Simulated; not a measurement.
**From r2SCAN to G0W0: ZnAs2 (P2_1/c)**

How far does one-shot GW move the r2SCAN gap of ZnAs2 (P2_1/c)?

Main program and level: unnamed code; r2SCAN, then G0W0 on it, plane waves, PAW.

**Experimental background.**

- Gap 1.052 eV: direct gap from exciton series; exciton optical spectroscopy; bulk crystal (pure crystal, value quoted from earlier work) (quoted in “Excitons and Excitonic Molecules in Mixed Zn(P1-xAsx)2 Crystals”, 2001, arxiv:cond-mat/0103388).

- Gap 1.0384 eV: lowest-energy free exciton peak of the direct-gap bulk crystal (optical gap); optical exciton spectroscopy; bulk crystal (quoted in “Optical Properties and Structure of Most Stable Subnanometer (ZnAs2)n Clusters”, 2005, arxiv:cond-mat/0506679).

### Step 1. The starting structure

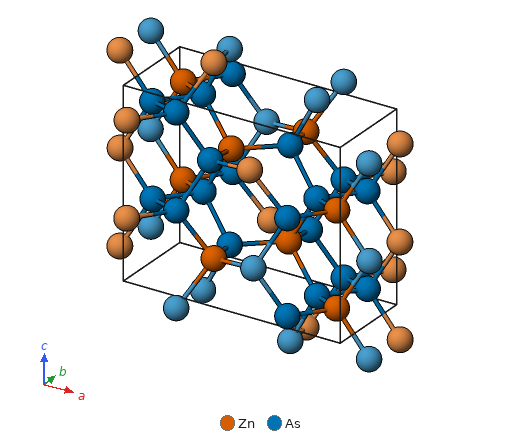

The cell as given, slightly off an axis (zinc orange, arsenic blue). Some periodic images of atoms are drawn too.

The cell and positions come from the Crystallography Open Database and are kept as given unless a step says otherwise. The default PAW set here is soft_2. Its files were made with PBE.

### Step 2. The r2SCAN band structure

Levels along a band path and on the mesh show where this functional puts the band edges.

This step: DFT, r2SCAN, plane waves, PAW.

input.yaml

```yaml
crystal:
  lattice:
    - [9.287, 0.0, 0.0]
    - [0.0, 7.691, 0.0]
    - [-1.7036414537, 0.0, 7.8267302111]
  atoms:
    - { symbol: Zn, position: [0.3925, 0.0963, 0.2207] }
    - { symbol: Zn, position: [0.6075, 0.5963, 0.2793] }
    - { symbol: Zn, position: [0.6075, 0.9037, 0.7793] }
    - { symbol: Zn, position: [0.3925, 0.4037, 0.7207] }
    - { symbol: Zn, position: [0.0809, 0.7479, 0.3957] }
    - { symbol: Zn, position: [0.9191, 0.2479, 0.1043] }
    - { symbol: Zn, position: [0.9191, 0.2521, 0.6043] }
    - { symbol: Zn, position: [0.0809, 0.7521, 0.8957] }
    - { symbol: As, position: [0.2414, 0.4918, 0.4368] }
    - { symbol: As, position: [0.7586, 0.9918, 0.0632] }
    - { symbol: As, position: [0.7586, 0.5082, 0.5632] }
    - { symbol: As, position: [0.2414, 0.0082, 0.9368] }
    - { symbol: As, position: [0.3803, 0.4224, 0.2226] }
    - { symbol: As, position: [0.6197, 0.9224, 0.2774] }
    - { symbol: As, position: [0.6197, 0.5776, 0.7774] }
    - { symbol: As, position: [0.3803, 0.0776, 0.7226] }
    - { symbol: As, position: [0.0691, 0.2532, 0.3919] }
    - { symbol: As, position: [0.9309, 0.7532, 0.1081] }
    - { symbol: As, position: [0.9309, 0.7468, 0.6081] }
    - { symbol: As, position: [0.0691, 0.2468, 0.8919] }
    - { symbol: As, position: [0.2401, 0.013, 0.4345] }
    - { symbol: As, position: [0.7599, 0.513, 0.0655] }
    - { symbol: As, position: [0.7599, 0.987, 0.5655] }
    - { symbol: As, position: [0.2401, 0.487, 0.9345] }
kpoints:
  mp_grid: { grid: [4, 4, 4] }
  band_path:
    path:
      - [0.0, 0.0, 0.0]
      - [0.0, 0.5, 0.0]
      - [0.0, 0.5, 0.5]
      - [0.0, 0.0, 0.5]
      - [0.0, 0.0, 0.0]
      - [-0.5, 0.0, 0.5]
      - [-0.5, 0.5, 0.5]
      - [0.0, 0.5, 0.0]
      - [-0.5, 0.5, 0.0]
      - [-0.5, 0.0, 0.0]
      - [0.0, 0.0, 0.0]
    npoints: 10
hamiltonian:
  xc: r2scan
scf:
  occupations: { method: fermi_dirac, width: 0.02 }
  n_extra_bands: 12
output:
  eigenvalues: true
```

The run is started by

```console
$ dft run input.yaml --threads 32 --pin off --max-ram 129024MiB --backend cuda --events-out ev --progress --plain --runs-dir out --devices 1 --max-vram 157GiB  # rebuilt from the run's record
```

Numbers of over 12 decimals in the logs are rounded to 6 here.

Log:

```text
scf.n_extra_bands = 12 over 168 filled bands (N_el = 336.0): the run solves 180 bands
GPUs: using 1 of 1 available (devices: 1).
Engine: dft, aarch64-unknown-linux-gnu
Pseudopotentials: kind: paw
Pseudopotential: Zn, paw, valence charge 12, recommended cutoff 500 eV (meta_gga), Zn.paw
Pseudopotential: As, paw, valence charge 15, recommended cutoff 500 eV (meta_gga), As.paw
Functional definition: r2SCAN
  parameter k0 = 0.174
  parameter k1 = 0.065
  parameter a1 = 4.9479
  exchange = r2scan_x(k0 = k0, k1 = k1, a1 = a1)
  correlation = r2scan_c
[...]
Crystal: 24 atoms, lattice volume = 559.035 Å³
Basis set: ecut = 500 eV, 14167 PW (Γ), exchange–correlation on 288×240×240 points (64 copies of the dense FFT grid, shifted against one another)
Bands: 180, of which v1, the nominal top of the filled ones, is band 168 counted from 1 (167 counted from 0)
Symmetry: 4 space group operations
Space group: P21/c (ITA 14), of the structure as read, at distance tolerance 8.2e-5 Å
k-points: 30 of 64
Non-local potential: Zn, projectors of the file, l = 0: 2, l = 1: 2, l = 2: 3, l = 3: 1
Non-local potential: As, projectors of the file, l = 0: 2, l = 1: 2, l = 2: 3, l = 3: 1
PAW form: soft (Blöchl's): semilocal exchange-correlation on the pseudo side does not see the compensation charge
PAW frozen core: Zn, regenerated for the run's functional (the file was generated under x = pbe(κ = 0.804, μ = 0.219515), c = pbe(β = 0.066725))
PAW frozen core: As, regenerated for the run's functional (the file was generated under x = pbe(κ = 0.804, μ = 0.219515), c = pbe(β = 0.066725))
PAW one-centre angular grid: Zn, 590 points (default); XC on 261 of its mesh's 2673 points in the sphere
PAW one-centre angular grid: As, 590 points (default); XC on 160 Gauss nodes
Initial density: superposition of atomic densities (neutral atoms: chi_scale 0, normalization atom), corrected by the library's trained network
Initial wavefunctions: pseudopotential atomic-orbital guess
[...]
Functional: x = r2scan, c = r2scan; τ floored in thin density (d = 2e-4 eV/Å³)
SCF iter   1: F=—  HF=-104443.918928 eV  |F-HF|=—  |Δ(HF+E_count)|=         —  Δρ=1.11e-2  dr2=3.75e-1  dr2_τ=4.90e-2  ethr=1.77e-3  ⟨swp⟩=6.0  Hψ=21625  notcnv=0
preconditioner: auto → Resta (q_TF=auto, 2.506 Å⁻¹)  ε∞=6.4  [insulator: Δε(μ)=0.517 eV  Ē_g=8.946 eV  σ=0.020 eV  W_gap=1.00  n_scr=150 (ndim 8)  ℏωp=20.8 eV  f_vac=0.120  D(μ)=0.00/eV (n_scr^D=0)  ε∞_Penn≈6.4]
SCF iter   2: F=—  HF=-104443.944664 eV  |F-HF|=—  |Δ(HF+E_count)|=   2.57e-2  Δρ=1.95e-3  dr2=1.91e-2  dr2_τ=1.48e-3  ethr=1.12e-4  ⟨swp⟩=2.5  Hψ=9954  notcnv=0  defer=179
SCF iter   3: F=—  HF=-104443.933054 eV  |F-HF|=—  |Δ(HF+E_count)|=   1.16e-2  Δρ=2.47e-3  dr2=2.13e-2  dr2_τ=7.79e-5  ethr=5.68e-6  ⟨swp⟩=2.0  Hψ=7761  notcnv=0  defer=179
SCF iter   4: F=—  HF=-104443.932412 eV  |F-HF|=—  |Δ(HF+E_count)|=   6.41e-4  Δρ=7.52e-4  dr2=3.06e-3  dr2_τ=2.88e-5  ethr=5.68e-6  ⟨swp⟩=2.0  Hψ=7562  notcnv=0  defer=179
SCF iter   5: F=—  HF=-104443.932308 eV  |F-HF|=—  |Δ(HF+E_count)|=   1.04e-4  Δρ=2.41e-4  dr2=4.55e-4  dr2_τ=3.94e-6  ethr=9.10e-7  ⟨swp⟩=2.0  Hψ=10261  notcnv=0  defer=179
SCF iter   6: F=—  HF=-104443.930639 eV  |F-HF|=—  |Δ(HF+E_count)|=   1.67e-3  Δρ=1.16e-4  dr2=8.43e-5  dr2_τ=5.37e-7  ethr=1.35e-7  ⟨swp⟩=2.0  Hψ=7831  notcnv=0  defer=179
[...]
SCF iter   8: F=—  HF=-104443.931438 eV  |F-HF|=—  |Δ(HF+E_count)|=   7.43e-7  Δρ=1.82e-5  dr2=1.95e-6  dr2_τ=1.70e-8  ethr=5.49e-9  ⟨swp⟩=2.0  Hψ=7616  notcnv=0  defer=179
SCF iter   9: F=—  HF=-104443.931439 eV  |F-HF|=—  |Δ(HF+E_count)|=   1.83e-6  Δρ=7.87e-6  dr2=4.31e-7  dr2_τ=5.54e-9  ethr=5.80e-10  ⟨swp⟩=2.0  Hψ=8711  notcnv=0  defer=179
SCF iter  10: F=-104443.931439 eV  HF=-104443.931439 eV  |F-HF|=4.47e-8  |Δ(HF+E_count)|=   1.84e-8  Δρ=3.09e-6  dr2=5.98e-8  dr2_τ=4.76e-10  ethr=2.98e-11  ⟨swp⟩=8.0  Hψ=21404  notcnv=0
SCF 1 converged in 10 iterations: F = -104443.931439 eV  dr2 = 5.98e-8
  greatest PAW one-centre occupation: 0.999 electrons in one spin orbital (limit 2), on the As atom at site 11 (counted from 0), in its partial waves of l = 2
[...]
SCF converged after 10 iterations
[...]
k-point 2: bands = ["-28.8653", "-28.8653", "-28.8652", "-28.8652", "-28.8342", "-28.8342", "-28.8341", "-28.8341", "-28.7883", "-28.7883", "-28.7882", "-28.7882", "-28.7746", "-28.7746", "-28.7745", "-28.7745", "-28.7540", "-28.7540", "-28.7540", "-28.7540", "-28.7367", "-28.7367", "-28.7364", "-28.7364", "-28.7082", "-28.7082", "-28.7082", "-28.7082", "-28.6857", "-28.6857", "-28.6855", "-28.6855", "-28.6794", "- [...]
  k-point 29: bands = ["-28.8653", "-28.8653", "-28.8653", "-28.8653", "-28.8342", "-28.8342", "-28.8341", "-28.8341", "-28.7883", "-28.7883", "-28.7883", "-28.7883", "-28.7746", "-28.7746", "-28.7745", "-28.7745", "-28.7540", "-28.7540", "-28.7540", "-28.7540", "-28.7366", "-28.7366", "-28.7365", "-28.7365", "-28.7082", "-28.7082", "-28.7082", "-28.7082", "-28.6857", "-28.6857", "-28.6855", "-28.6855", "-28.6793", " [...]
```

It took 5.2 s on 1 × NVIDIA GB200 with 32 threads of Arm Neoverse V2, shared host; peak memory 1.9 GiB.

This step gave:

```
filled bands         : 168
gap                  : 0.4954 eV
valence top at       : Γ
conduction bottom at : Γ
least direct gap     : 0.4954 eV
```

Over mesh and path the gap is 0.495 eV, direct, at k = Γ.

The electronic bands at the labelled points (eV, zero at the top of the highest nominally filled band):

| point | band 165 | band 166 | band 167 | band 168 | band 169 | band 170 | band 171 | band 172 |
| --- | --- | --- | --- | --- | --- | --- | --- | --- |
| Γ | -1.22 | -0.51 | -0.50 | 0.00 | 0.50 | 1.05 | 1.26 | 1.60 |
| Z | -0.82 | -0.82 | -0.11 | -0.11 | 0.93 | 0.93 | 1.23 | 1.23 |
| D | -1.38 | -1.38 | -1.13 | -1.13 | 1.64 | 1.64 | 1.64 | 1.64 |
| B | -1.25 | -1.25 | -1.02 | -1.02 | 1.56 | 1.56 | 1.93 | 1.93 |
| Γ | -1.22 | -0.51 | -0.50 | 0.00 | 0.50 | 1.05 | 1.26 | 1.60 |
| A | -1.07 | -1.07 | -0.79 | -0.79 | 1.25 | 1.25 | 1.62 | 1.62 |
| E | -1.20 | -1.20 | -0.98 | -0.98 | 1.90 | 1.90 | 1.99 | 1.99 |
| Z | -0.82 | -0.82 | -0.11 | -0.11 | 0.93 | 0.93 | 1.23 | 1.23 |
| C2 | -1.14 | -1.14 | -0.34 | -0.34 | 0.78 | 0.78 | 1.67 | 1.67 |
| Y2 | -0.99 | -0.88 | -0.40 | -0.38 | 0.66 | 0.98 | 1.09 | 1.33 |
| Γ | -1.22 | -0.51 | -0.50 | 0.00 | 0.50 | 1.05 | 1.26 | 1.60 |

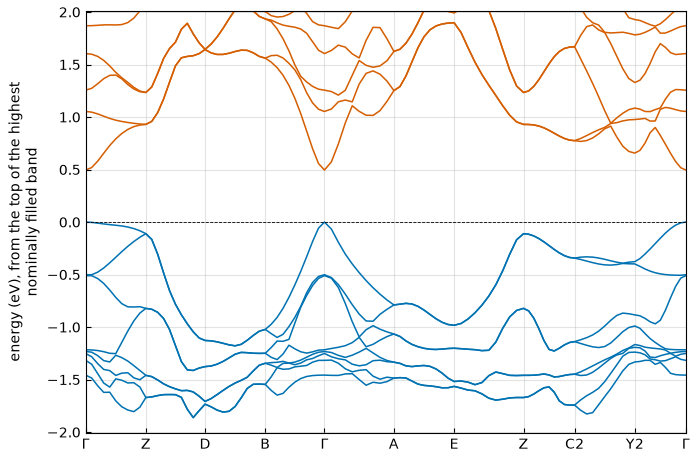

Electronic bands along the path; lines of filled and empty bands in two colours.

### Step 3. One-shot GW

G0W0 replaces the xc potential by a self-energy built once from the orbitals of the start. Levels are corrected in the window of bands that the input names, at points of the mesh.

This step: G0W0 on r2SCAN, plane waves, PAW.

input.yaml, as its differences from that of step 2:

```diff
@@ -31,23 +31,13 @@
 kpoints:
-  mp_grid: { grid: [4, 4, 4] }
-  band_path:
-    path:
-      - [0.0, 0.0, 0.0]
-      - [0.0, 0.5, 0.0]
-      - [0.0, 0.5, 0.5]
-      - [0.0, 0.0, 0.5]
-      - [0.0, 0.0, 0.0]
-      - [-0.5, 0.0, 0.5]
-      - [-0.5, 0.5, 0.5]
-      - [0.0, 0.5, 0.0]
-      - [-0.5, 0.5, 0.0]
-      - [-0.5, 0.0, 0.0]
-      - [0.0, 0.0, 0.0]
-    npoints: 10
+  mp_grid: { grid: [2, 2, 2] }
 hamiltonian:
   xc: r2scan
+  pseudopotentials: { kind: paw, source: dft }
 scf:
-  occupations: { method: fermi_dirac, width: 0.02 }
-  n_extra_bands: 12
-output:
-  eigenvalues: true
+  occupations: { method: fixed }
+gw:
+  n_empty_bands: 5321
+  ecut_chi: 260.0
+  qp_bands: [v4, c4]
+  qp_kpoints: band_edges
+  screening: { model: contour_deformation }
```

Log:

```text
GPUs: using 1 of 1 available (devices: 1).
[...]
Crystal: 24 atoms, lattice volume = 559.035 Å³
Basis set: ecut = 660 eV, 21525 PW (Γ), exchange–correlation on 320×288×288 points (64 copies of the dense FFT grid, shifted against one another)
Bands: 240, of which v1, the nominal top of the filled ones, is band 200 counted from 1 (199 counted from 0)
Symmetry: 4 space group operations
[...]
k-points: 8
[...]
SCF iter   1: F=—  HF=-137760.796124 eV  |F-HF|=—  |Δ(HF+E_count)|=         —  Δρ=6.77e-2  dr2=1.99e1  dr2_τ=9.12e-2  ethr=3.10e-3  ⟨swp⟩=4.4  Hψ=5478  notcnv=0  defer=287
[...]
SCF iter   6: F=—  HF=-137755.775991 eV  |F-HF|=—  |Δ(HF+E_count)|=   5.53e-5  Δρ=8.44e-4  dr2=2.47e-3  dr2_τ=6.58e-5  ethr=2.02e-6  ⟨swp⟩=2.0  Hψ=3210  notcnv=0  defer=302
[...]
SCF iter  10: F=—  HF=-137755.775825 eV  |F-HF|=—  |Δ(HF+E_count)|=   5.96e-6  Δρ=1.02e-5  dr2=7.98e-7  dr2_τ=3.32e-8  ethr=1.41e-9  ⟨swp⟩=2.0  Hψ=2921  notcnv=0  defer=279
[...]
SCF iter  12: F=-137755.775825 eV  HF=-137755.775825 eV  |F-HF|=7.42e-9  |Δ(HF+E_count)|=   1.77e-8  Δρ=2.40e-6  dr2=2.22e-8  dr2_τ=4.47e-10  ethr=2.50e-11  ⟨swp⟩=9.1  Hψ=9138  notcnv=0
SCF 1 converged in 12 iterations: F = -137755.775825 eV  dr2 = 2.22e-8
[...]
NSCF: frozen V_eff on 8 k-points
[...]
SCF converged after 12 iterations
[...]
1   197      7.0786   -16.6894     1.5672   -14.6899  0.7349     6.6028     6.6464  root ?
     1   198      7.0786   -16.6894     1.5672   -14.6899  0.7349     6.6028     6.6464  root ?
     1   199      7.3068   -17.0382     1.4128   -15.2006  0.7382     6.8428     6.8820  root ?
     1   200      7.3068   -17.0382     1.4128   -15.2006  0.7382     6.8428     6.8820  root ?
     1   201      9.8892    -9.6304    -3.9449   -13.5291  0.7516     9.8431     9.8429  root
     1   202      9.8892    -9.6304    -3.9449   -13.5291  0.7516     9.8431     9.8429  root
     1   203     10.2632    -9.0711    -3.9274   -12.9508  0.7484    10.2157    10.2154  root
     1   204     10.2632    -9.0711    -3.9274   -12.9508  0.7484    10.2157    10.2154  root
     2   197      7.5080   -17.7577     1.3563   -15.9812  0.7415     7.0510     7.0878  root ?
     2   198      7.5080   -17.7577     1.3563   -15.9812  0.7415     7.0510     7.0878  root ?
     2   199      8.2180   -17.7204     1.3321   -15.9513  0.7435     7.7342     7.7809  root ?
     2   200      8.2180   -17.7204     1.3321   -15.9513  0.7435     7.7342     7.7809  root ?
     2   201      9.2571    -9.1871    -3.7002   -12.8238  0.7517     9.1938     9.1935  root
     2   202      9.2571    -9.1871    -3.7002   -12.8238  0.7517     9.1938     9.1935  root
     2   203      9.5630   -10.3752    -3.9975   -14.3536  0.7497     9.5439     9.5439  root
     2   204      9.5630   -10.3752    -3.9975   -14.3536  0.7497     9.5439     9.5439  root
     3   197      6.9504   -16.5274     1.5118   -14.5884  0.7343     6.4824     6.5232  root ?
     3   198      6.9504   -16.5274     1.5118   -14.5884  0.7343     6.4824     6.5232  root ?
     3   199      7.2017   -16.8482     1.5031   -14.9144  0.7365     6.7282     6.7710  root ?
     3   200      7.2017   -16.8482     1.5031   -14.9144  0.7365     6.7282     6.7710  root ?
     3   201      9.9689    -8.8230    -3.7538   -12.5126  0.7529     9.9050     9.9047  root
     3   202      9.9689    -8.8230    -3.7538   -12.5126  0.7529     9.9050     9.9047  root
     3   203      9.9689    -8.8230    -3.7538   -12.5126  0.7529     9.9050     9.9047  root
     3   204      9.9689    -8.8230    -3.7538   -12.5126  0.7529     9.9050     9.9047  root
     4   197      7.3419   -17.8850     1.5060   -15.9547  0.7383     6.8788     6.9176  root ?
     4   198      7.4427   -17.2382     1.3007   -15.5170  0.7417     6.9853     7.0223  root ?
     4   199      7.9282   -17.1725     1.4807   -15.2473  0.7406     7.4311     7.4837  root ?
     4   200      7.9500   -16.7676     1.3050   -15.0313  0.7415     7.4755     7.5187  root ?
     4   201      8.9861   -10.2409    -3.8066   -13.9985  0.7548     8.9373     8.9370  root
     4   202      9.3031    -9.1772    -3.6062   -12.6964  0.7522     9.2166     9.2161  root
     4   203      9.4150    -9.4610    -3.7617   -13.1809  0.7487     9.3734     9.3732  root
     4   204      9.6560    -9.3987    -3.8897   -13.2462  0.7527     9.6138     9.6137  root
     5   197      7.2650   -16.8152     1.4092   -14.9781  0.7381     6.7963     6.8373  root ?
     5   198      7.2650   -16.8152     1.4092   -14.9781  0.7381     6.7963     6.8373  root ?
     5   199      7.5394   -17.1739     1.3201   -15.4263  0.7407     7.0714     7.1120  root ?
     5   200      7.5394   -17.1739     1.3201   -15.4263  0.7407     7.0714     7.1120  root ?
     5   201      9.5800    -9.8539    -3.8522   -13.6487  0.7544     9.5229     9.5226  root
     5   202      9.5800    -9.8539    -3.8522   -13.6487  0.7544     9.5229     9.5226  root
     5   203      9.9519    -8.8676    -3.7798   -12.5806  0.7529     9.8854     9.8850  root
     5   204      9.9519    -8.8676    -3.7798   -12.5806  0.7529     9.8854     9.8850  root
     6   197      7.1915   -17.0336     1.3943   -15.2187  0.7378     6.7337     6.7709  root ?
     6   198      7.1915   -17.0336     1.3943   -15.2187  0.7378     6.7337     6.7709  root ?
     6   199      7.9839   -17.2058     1.3681   -15.4028  0.7414     7.5037     7.5490  root ?
     6   200      7.9839   -17.2058     1.3681   -15.4028  0.7414     7.5037     7.5490  root ?
     6   201      9.1015    -9.0555    -3.6468   -12.6336  0.7532     9.0331     9.0327  root
     6   202      9.1015    -9.0555    -3.6468   -12.6336  0.7532     9.0331     9.0327  root
     6   203      9.9982    -9.7221    -3.8958   -13.5725  0.7467     9.9531     9.9528  root
     6   204      9.9982    -9.7221    -3.8958   -13.5725  0.7467     9.9531     9.9528  root
     7   197      7.1264   -16.9895     1.4792   -15.0816  0.7372     6.6561     6.6976  root ?
     7   198      7.1264   -16.9895     1.4792   -15.0816  0.7372     6.6561     6.6976  root ?
     7   199      7.3460   -17.1333     1.4684   -15.2347  0.7381     6.8736     6.9158  root ?
     7   200      7.3460   -17.1333     1.4684   -15.2347  0.7381     6.8736     6.9158  root ?
     7   201     10.2234    -9.3392    -3.9207   -13.2249  0.7471    10.1885    10.1884  root
     7   202     10.2234    -9.3392    -3.9207   -13.2249  0.7471    10.1885    10.1884  root
     7   203     10.3184    -8.9438    -3.9317   -12.8093  0.7494    10.2525    10.2522  root
     7   204     10.3184    -8.9438    -3.9317   -12.8093  0.7494    10.2525    10.2522  root
```

Wall time 11 min (1 × NVIDIA GB200 with 32 threads); peak memory 54 GiB.

Numbers from this step:

- bands summed: 5521
- RPA ε∞ on this mesh (eigenvalues): 12.86, 14.10, 35.46
- plane waves in the screening matrix: 5331
- q-points in the mesh: 8
- G0W0 gap over the corrected points: 0.8610 eV
- k of the valence top: 0, 0, 0
- k of the conduction bottom: 0, 0, 0
- starting gap on the mesh: 0.4947 eV
- Z at the valence top: 0.7451
- Z at the conduction bottom: 0.7554
- least direct G0W0 gap over the corrected points: 0.8610 eV

Over all 8 irreducible mesh points the G0W0 gap is 0.861 eV, direct, at k = Γ. The r2SCAN gap of this run on the mesh is 0.495 eV. The two states that bound the G0W0 gap lie that far apart at the start, so the correction of the gap is 0.861 − 0.495 = +0.366 eV. The start of this run differs from the step before in mesh (4×4×4 and 2×2×2), files (soft_2 PAW and hard PAW) and plane-wave cutoff (500 eV and 660 eV). The program marks 32 of the 64 corrected levels as in doubt (Σc rises), among them the valence top.

Labels follow the order of the start: v1 is the top filled band, c1 the lowest empty one; levels that stay degenerate share a row, the window can cut a multiplet, doubted levels are not marked in this list, bands outside the window were not corrected, and the list may be a part of the corrected levels. The levels before and after the correction (eV, zero at the valence-band top of each column):

|  | conduction bottom | valence top |
| --- | --- | --- |
| Kohn-Sham | 0.49 | 0.00 |
| G0W0 | 0.86 | 0.00 |

|  | level | occupation | energy (eV) |
| --- | --- | --- | --- |
| Kohn-Sham | Γ v4 | 2 | -1.212 |
| Kohn-Sham | Γ v3 | 2 | -0.512 |
| Kohn-Sham | Γ v2 | 2 | -0.498 |
| Kohn-Sham | Γ v1 | 2 | 0.000 |
| Kohn-Sham | Γ c1 | 0 | 0.495 |
| Kohn-Sham | Γ c2 | 0 | 1.052 |
| Kohn-Sham | Γ c3 | 0 | 1.255 |
| Kohn-Sham | Γ c4 | 0 | 1.607 |
| G0W0 | Γ v4 | 2 | -1.208 |
| G0W0 | Γ v3 | 2 | -0.520 |
| G0W0 | Γ v2 | 2 | -0.468 |
| G0W0 | Γ v1 | 2 | 0.000 |
| G0W0 | Γ c1 | 0 | 0.861 |
| G0W0 | Γ c2 | 0 | 1.387 |
| G0W0 | Γ c3 | 0 | 1.643 |
| G0W0 | Γ c4 | 0 | 2.035 |

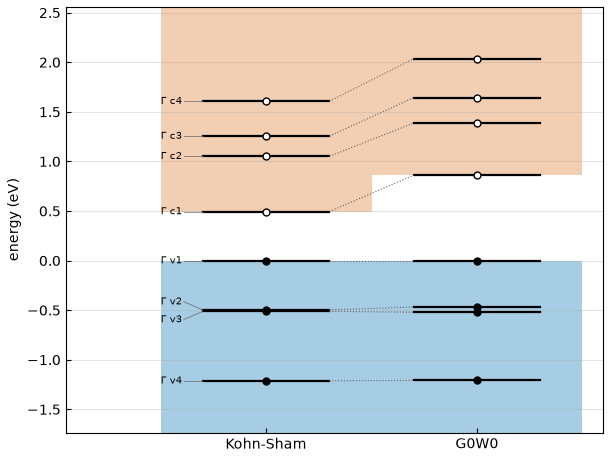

Levels before and after the correction. Shaded: valence and conduction bands. Filled marks are occupied levels, open marks empty ones.

The parts of the quasiparticle energy for the two states that bound the G0W0 gap, in eV on the run's own scale (QP = start + Σx + Σc − Vxc, with Σc at the quasiparticle energy):

| edge | k | band | start | Σx | Σc | Vxc | Z | QP |
| --- | --- | --- | --- | --- | --- | --- | --- | --- |
| valence top | Γ | 200 | 8.328 | −17.405 | 1.225 | −15.744 | 0.745 | 7.892 |
| conduction bottom | Γ | 201 | 8.823 | −9.701 | −3.654 | −13.285 | 0.755 | 8.753 |

(Continued in part 2 of 2.)

[Paths, hosts, dates, memory and timing lines, banners, echoed tables and standing remarks are left out of the program output.]

[Logs are printed without paths, hosts, clocks, repeated set-up lines and the standing remarks that a program may print on its own settings, such as how far it seeks lower states.]

[Runs of the session that timed out or met a known fault of the program may be left out.]

[Cells called generated may have been cut or substituted from an entry of the Crystallography Open Database or the Materials Project.]

[Hosts, paths, dates, database ids (printed as entryN), source tags and the programs' standing remarks are cut or masked in the printed files.]

[Where an RPA ε∞ is given, it is that of the G0W0 mesh and is not shown converged in it. Names of k-points follow the symmetry that the program found, which can be lower than the space group named. Band edges on a path are those of the sampled points; other points can move an edge, and change direct to indirect where valleys lie close.]

[Hybrid gaps are those of their k-mesh and are not shown converged in it.]
